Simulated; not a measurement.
**Run report: NiHg, single-point calculation**

- system: NiHg (P4/mmm, 2 atoms in the cell)
- method: DFT, LDA, PAW with the program's default frozen-core files, scalar-relativistic, spin-polarised

The structure derives from an entry of the Crystallography Open Database. It belongs to a series of runs on one base structure; here: free moments from the typed start, PAW files. Figures and captions count atoms from 1; the log counts them from 0 in places.

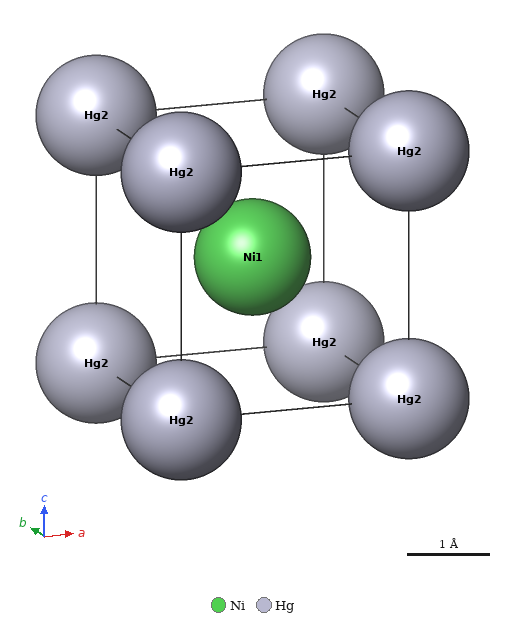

*The structure as given in the input (spheres-only view of the cell of the calculation, seen slightly off an axis; atoms are numbered from 1 in the order of the input). An atom can appear more than once, as a periodic image.*

## The input
```yaml
crystal:
  lattice:
    - [2.9839906166, 0.0, 0.0]
    - [0.0, 2.9839906166, 0.0]
    - [0.0, 0.0, 3.14]
  atoms:
    - { symbol: Ni, position: [0.5, 0.5, 0.5], spin: 1.5 }
    - { symbol: Hg, position: [0.0, 0.0, 0.0] }
magnetization:
  spin_polarized: true
kpoints:
  mp_grid: { grid: [12, 12, 12] }
scf:
  occupations: { method: fermi_dirac, width: 0.1 }
  lower_state_search: "off"
hamiltonian:
  xc: lda
  pseudopotentials: { kind: paw }
output:
  forces: true
  stress: true
  eigenvalues: true
```

Machine: 2 threads of Arm Neoverse V2, 24 GiB of memory available, shared host.

Command:
```bash
dft run input.yaml --threads 2 --pin off --max-ram 5120MiB --backend cpu --events-out ev --progress --plain --runs-dir out
```

## Log
```
Engine: dft, aarch64-unknown-linux-gnu
Pseudopotentials: kind: paw
Pseudopotential: Ni, paw, valence charge 18, recommended cutoff 420 eV (normal), Ni.paw
Pseudopotential: Hg, paw, valence charge 20, recommended cutoff 420 eV (normal), Hg.paw
Functional definition: SPW92
  exchange = slater_x
  correlation = pw_c
Crystal: 2 atoms, lattice volume = 27.959 Å³
Basis set: ecut = 420 eV, 535 PW (Γ)
Bands: 24, of which v1, the nominal top of the filled ones, is band 19 counted from 1 (18 counted from 0)
Symmetry: 16 space group operations
Space group: P4/mmm (ITA 123), of the structure as read, at distance tolerance 3.0e-5 Å
Magnetic group: BNS 123.339 (UNI 999), of the structure as read, at distance tolerance 3.0e-5 Å
k-points: 196 of 1728
Non-local potential: Ni, projectors of the file, l = 0: 3, l = 1: 2, l = 2: 3, l = 3: 1
Non-local potential: Hg, projectors of the file, l = 0: 3, l = 1: 2, l = 2: 2, l = 3: 1
PAW form: soft (Blöchl's): semilocal exchange-correlation on the pseudo side does not see the compensation charge
PAW frozen core: Ni, regenerated for the run's functional, and the local potential with it (the file was generated under x = pbe(κ = 0.804, μ = 0.2195149727645171), c = pbe(β = 0.06672455060314922))
PAW frozen core: Hg, regenerated for the run's functional, and the local potential with it (the file was generated under x = pbe(κ = 0.804, μ = 0.2195149727645171), c = pbe(β = 0.06672455060314922))
PAW one-centre angular grid: Ni, 590 points (default); XC on 64 Gauss nodes
PAW one-centre angular grid: Hg, 590 points (default); XC on 64 Gauss nodes
Initial density: superposition of atomic densities (chi_scale 0.1, normalization cell)
Starting moments: Σ|m| = 1.5 μB on 1 of 2 sites
Initial wavefunctions: pseudopotential atomic-orbital guess
Functional: x = slater, c = lda
SCF iter   1: F=—  HF=-19297.924371 eV  |F-HF|=—  |Δ(HF+E_count)|=         —  Δρ=2.29e-1 (↑4.88e-2 ↓2.29e-1)  dr2=1.66e1  dr2_m=3.11e0  M=0.142 μB ∫|m|=0.224 μB  β_m=0.30  ethr=3.10e-3  ⟨swp⟩=4.8  Hψ=34410  notcnv=0
preconditioner: auto → none  [metal: Δε(μ)=0.014 eV  Ē_g=12.556 eV  σ=0.100 eV  W_gap=0.04  n_scr=6 (ndim 8)  ℏωp=32.9 eV  f_vac=0.000  D(μ)=0.50/eV (n_scr^D=0)  sad-step TF]
SCF iter   2: F=—  HF=-19296.174098 eV  |F-HF|=—  |Δ(HF+E_count)|=    1.75e0  Δρ=7.76e-2 (↑7.76e-2 ↓5.79e-2)  dr2=1.28e0  dr2_m=9.58e-1  M=0.302 μB ∫|m|=0.392 μB  β_m=0.30  ethr=3.10e-3  ⟨swp⟩=3.0  Hψ=23114  notcnv=0  defer=135
SCF iter   3: F=—  HF=-19295.665820 eV  |F-HF|=—  |Δ(HF+E_count)|=   5.08e-1  Δρ=5.62e-2 (↑4.33e-2 ↓5.62e-2)  dr2=3.40e-1  dr2_m=5.97e-1  M=0.254 μB ∫|m|=0.335 μB  β_m=0.30  ethr=3.10e-3  ⟨swp⟩=2.2  Hψ=16593  notcnv=0  defer=94
SCF iter   4: F=—  HF=-19295.574322 eV  |F-HF|=—  |Δ(HF+E_count)|=   9.15e-2  Δρ=3.94e-2 (↑3.94e-2 ↓3.29e-2)  dr2=2.39e-2  dr2_m=3.24e-1  M=0.245 μB ∫|m|=0.317 μB  β_m=0.30  ethr=8.95e-4  ⟨swp⟩=2.7  Hψ=14758  notcnv=0  defer=92
SCF iter   5: F=—  HF=-19295.587709 eV  |F-HF|=—  |Δ(HF+E_count)|=   1.34e-2  Δρ=3.00e-2 (↑3.00e-2 ↓2.70e-2)  dr2=2.31e-3  dr2_m=2.08e-1  M=0.216 μB ∫|m|=0.279 μB  β_m=0.30  ethr=6.29e-5  ⟨swp⟩=2.0  Hψ=20638  notcnv=0  defer=89
SCF iter   6: F=—  HF=-19295.603476 eV  |F-HF|=—  |Δ(HF+E_count)|=   1.58e-2  Δρ=2.57e-2 (↑2.57e-2 ↓2.17e-2)  dr2=3.27e-3  dr2_m=1.44e-1  M=0.185 μB ∫|m|=0.240 μB  β_m=0.30  ethr=6.08e-6  ⟨swp⟩=2.4  Hψ=15675  notcnv=0  defer=89
Mixer restart at iter 6: flushing history
spin-set hold released at iteration 6 (site moments contracting): the magnetisation degrees of freedom join the quasi-Newton model from the next iteration; the mixer history was flushed
SCF iter   7: F=—  HF=-19295.612974 eV  |F-HF|=—  |Δ(HF+E_count)|=   9.50e-3  Δρ=2.17e-2 (↑1.88e-2 ↓2.17e-2)  dr2=1.97e-3  dr2_m=1.05e-1  M=0.153 μB ∫|m|=0.201 μB  β_m=0.59  ethr=6.08e-6  ⟨swp⟩=1.6  Hψ=12222  notcnv=0  defer=89
SCF iter   8: F=—  HF=-19295.785604 eV  |F-HF|=—  |Δ(HF+E_count)|=   1.73e-1  Δρ=4.60e-2 (↑4.60e-2 ↓3.37e-2)  dr2=1.27e0  dr2_m=1.00e-2  M=0.086 μB ∫|m|=0.109 μB  β_m=0.14  ethr=5.18e-6  ⟨swp⟩=3.9  Hψ=25070  notcnv=0  defer=89  recentre
SCF iter   9: F=—  HF=-19295.624963 eV  |F-HF|=—  |Δ(HF+E_count)|=   1.61e-1  Δρ=1.33e-2 (↑1.29e-2 ↓1.33e-2)  dr2=6.60e-5  dr2_m=4.41e-2  M=0.103 μB ∫|m|=0.137 μB  β_m=0.41  ethr=5.18e-6  ⟨swp⟩=3.0  Hψ=23238  notcnv=0  defer=65
SCF iter  10: F=—  HF=-19295.633770 eV  |F-HF|=—  |Δ(HF+E_count)|=   8.81e-3  Δρ=1.44e-3 (↑6.17e-4 ↓1.44e-3)  dr2=1.75e-4  dr2_m=2.50e-4  M=0.006 μB ∫|m|=0.012 μB  β_m=0.71  ethr=1.74e-7  ⟨swp⟩=3.0  Hψ=19791  notcnv=0  defer=65
SCF iter  11: F=—  HF=-19295.633950 eV  |F-HF|=—  |Δ(HF+E_count)|=   1.80e-4  Δρ=5.67e-4 (↑5.16e-4 ↓5.67e-4)  dr2=2.19e-4  dr2_m=5.26e-6  M=0.000 μB ∫|m|=0.001 μB  β_m=0.85  ethr=1.74e-7  ⟨swp⟩=2.0  Hψ=12673  notcnv=0  defer=65
SCF iter  12: F=—  HF=-19295.633935 eV  |F-HF|=—  |Δ(HF+E_count)|=   1.57e-5  Δρ=5.91e-5 (↑2.87e-5 ↓5.91e-5)  dr2=7.71e-7  dr2_m=3.27e-7  M=0.000 μB ∫|m|=0.000 μB  β_m=0.78  ethr=1.74e-7  ⟨swp⟩=2.0  Hψ=11388  notcnv=0  defer=65
SCF iter  13: F=—  HF=-19295.633934 eV  |F-HF|=—  |Δ(HF+E_count)|=   9.65e-8  Δρ=2.46e-5 (↑2.46e-5 ↓1.40e-5)  dr2=1.93e-7  dr2_m=4.34e-8  M=0.000 μB ∫|m|=0.000 μB  β_m=0.71  ethr=2.03e-9  ⟨swp⟩=2.0  Hψ=16101  notcnv=0  defer=65
iter 14 did not close the SCF: its close was put off for a magnetic moment that had not settled (scf_convergence_deferred on its scf_iter line)
SCF iter  14: F=-19295.633934 eV  HF=-19295.633934 eV  |F-HF|=4.58e-8  |Δ(HF+E_count)|=   3.85e-8  Δρ=9.77e-6 (↑6.74e-6 ↓9.77e-6)  dr2=5.04e-8  dr2_m=1.25e-9  M=-0.000 μB ∫|m|=0.000 μB  β_m=0.81  ethr=2.63e-10  ⟨swp⟩=5.2  Hψ=31829  notcnv=0
SCF iter  15: F=-19295.633934 eV  HF=-19295.633934 eV  |F-HF|=4.87e-10  |Δ(HF+E_count)|=   5.09e-9  Δρ=1.14e-6 (↑5.99e-7 ↓1.14e-6)  dr2=5.31e-10  dr2_m=2.19e-11  M=-0.000 μB ∫|m|=0.000 μB  ethr=1.33e-10  ⟨swp⟩=2.0  Hψ=27390  notcnv=0
WARN: the starting moments were not kept: the SCF closed with an absolute magnetisation of 2.8e-6 μB, where they sum to 1.5 μB in size (1 site). That is at most 0.1 of that sum. Measured as dr2_m measures the in/out step, that magnetisation stands 1.2e-11 eV from none, at or under the dr2_threshold of 1.0e-7 eV: it is no larger than a step whose dr2_m would equal this threshold. The system may hold no moment; this SCF shows only that its start led to no more than that. To try another start: raise the starting moments (crystal.atoms[].spin, magnetization.per_species, magnetization.initial_magnetization, or on a non-collinear deck that types none of these the spinor_matrix: blocks that start its atoms; where the total moment is fixed, keep their sum and leave initial_magnetization as it is; typed ones take the place of any that the run laid by itself, positive ones on a crystal's lanthanoids without a Hubbard term where scf.initial_density.shell_occupations: [] is typed) or, if the notice of its spin-set hold's release reads "site moments contracting" or "site moments show no strong build", lengthen the hold (scf.mixing.spin_hold: { on: { confirm: 4 } }). Each may lead to a state that holds a moment. A second SCF, from the converged charge density, with the starting moments and any scf.initial_density.shell_occupations laid on it anew, would have followed, and was not run: the deck does not ask for one (magnetization.retry_lost_moments is false, the default). To let it run, set magnetization.retry_lost_moments: true and run the deck again, where that key's refused combinations let it; where memory then withholds it, that run's warning says so.
SCF 1 converged in 15 iterations: F = -19295.633934 eV  dr2 = 5.31e-10
  greatest PAW one-centre occupation: 1.002 electrons in one spin orbital (limit 2), on the Ni atom at site 0 (counted from 0), in its partial waves of l = 1
```

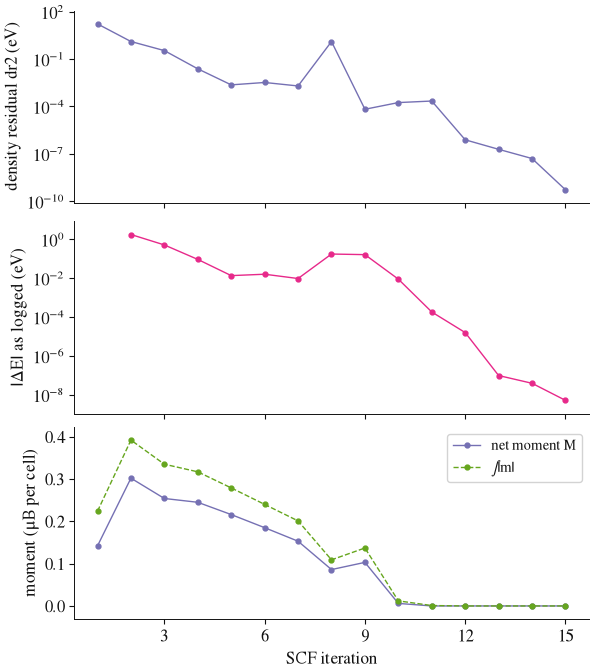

*Convergence of the self-consistent field: density residual dr2, size of the energy change and magnetic moment against the SCF iteration.*

The residual falls unevenly and jumps up by a factor of two or more 2 times on the way down. The net moment goes from 0.1 to 0.0 μB per cell, and ∫|m| falls to zero.

```
SCF converged after 15 iterations
Magnetization: -0.0000 μB (19.0000 up, 19.0000 down)
Absolute magnetization: 0.0000 μB (∫|ρ↑−ρ↓|, with the PAW one-centre terms)
Spin contamination: 0.0000 ħ² per cell (⟨S²⟩ above its minimum at these occupations)
Per-site moments (μB) at R_I (Å): [(-1.8780448411723022e-6, 1.0848828421752872), (4.8034534641222884e-8, 1.0848828421752872)]
Free energy (F): -19295.633934 eV
Harris-Foulkes:  -19295.633934 eV  (|F-HF|=4.87e-10)
Internal energy: -19295.598008 eV  (E = F + TS)
E sigma→0 (E₀):  -19295.615971 eV
Entropy (-TS):   -0.035926 eV (-17.963 meV/atom)
Fermi energy:    20.312636 eV
--- Per-component energies (eV) ---
  E_band       = -528.280783
  E_kinetic    = 893.234761
  E_local      = -5497.903680  (includes V_loc(G=0)·N_el)
  E_nonlocal   = 725.716000
  E_hartree    = 2354.509404
  E_xc         = -305.432380
  E_vxc        = -373.976521  (∫ρ·V_xc dr)
  E_paw        = -11224.364683  (= ΣΔE_a)
  E_vpaw       = -984.373019  (= ΣTr[D̂ρ^β])
  E_aug_tail   = 0.001195  (compensation charges beyond the density's cutoff)
  E_ewald      = -6242.368838
  E_core_change = 1.010213  (= ΣΔE_core)
  E_smearing   = -0.035926  (= −TS)
  E_closure    = -0.000000  (closes the sum)
  Σ components = -19295.633934   (vs F -19295.633934, Δ=0.00e0)
--- Forces (eV/Å), atoms counted from 1 ---
  atom   1  Ni     0.00000000    -0.00000000    -0.00000000
  atom   2  Hg    -0.00000000     0.00000000     0.00000000
  max |Σ_I F_I| component: 6.78e-29 eV/Å
--- Stress (GPa, compression-positive) ---
        3.817848      -0.000000      -0.000000
       -0.000000       3.817848      -0.000000
       -0.000000      -0.000000       3.229437
  P = ⅓ Tr σ = 3.6217 GPa (36.217 kbar)
--- Band table (eV; the first three rows and the last of 392) ---
  k-point 0 ↑: bands = ["-95.3302", "-81.5642", "-43.6077", "-43.6046", "-43.6046", "-42.4167", "-42.4167", "-42.4104", "9.3178", "11.3032", "11.4364", "13.3388", "13.3388", "13.5158", "18.6184", "18.7881", "19.5489", "19.5489", "19.5552", "25.4913", "27.1544", "27.1544", "31.9492", "34.4020"]
  k-point 1 ↑: bands = ["-95.3302", "-81.5642", "-43.6092", "-43.6042", "-43.6042", "-42.4169", "-42.4169", "-42.4113", "9.4368", "11.3250", "11.5039", "13.3112", "13.3112", "13.5274", "18.5835", "18.7856", "19.4770", "19.4770", "19.5372", "24.6691", "27.4069", "27.4069", "32.7963", "34.5150"]
  k-point 2 ↑: bands = ["-95.3301", "-81.5642", "-43.6134", "-43.6032", "-43.6032", "-42.4175", "-42.4175", "-42.4136", "9.7731", "11.3857", "11.7131", "13.2365", "13.2365", "13.5596", "18.4870", "18.7531", "19.2959", "19.2959", "19.4877", "22.9920", "28.1208", "28.1208", "33.7527", "34.5866"]
  k-point 195 ↓: bands = ["-95.3268", "-81.5622", "-43.6473", "-43.6473", "-43.6217", "-42.4340", "-42.4340", "-42.4209", "11.5599", "11.7394", "11.7394", "14.2476", "14.4708", "17.3367", "17.3856", "17.3856", "19.6364", "19.7402", "23.1274", "25.6068", "25.6068", "25.6775", "26.0408", "27.2129"]
```

## Summary

```json
{"quantity": "outcome", "value": "converged"}
{"quantity": "space group (tolerance 0.01 Å)", "value": "P4/mmm (123)"}
{"quantity": "electrons treated", "value": "38"}
{"quantity": "free energy", "value": "−19295.6339 eV"}
{"quantity": "Fermi energy", "value": "20.313 eV"}
{"quantity": "net moment of the cell", "value": "0.00 μB"}
{"quantity": "integrated absolute moment", "value": "0.00 μB"}
{"quantity": "pressure", "value": "3.62 GPa"}
{"quantity": "largest force (length of the vector)", "value": "under 0.001 eV/Å"}
{"quantity": "wall time", "value": "10 s (CPU time 20 s)"}
{"quantity": "peak memory", "value": "0.45 GiB"}
```

## Notes

The program warns: some starting moments were not kept. Spin–orbit coupling is left out, which matters for Hg.
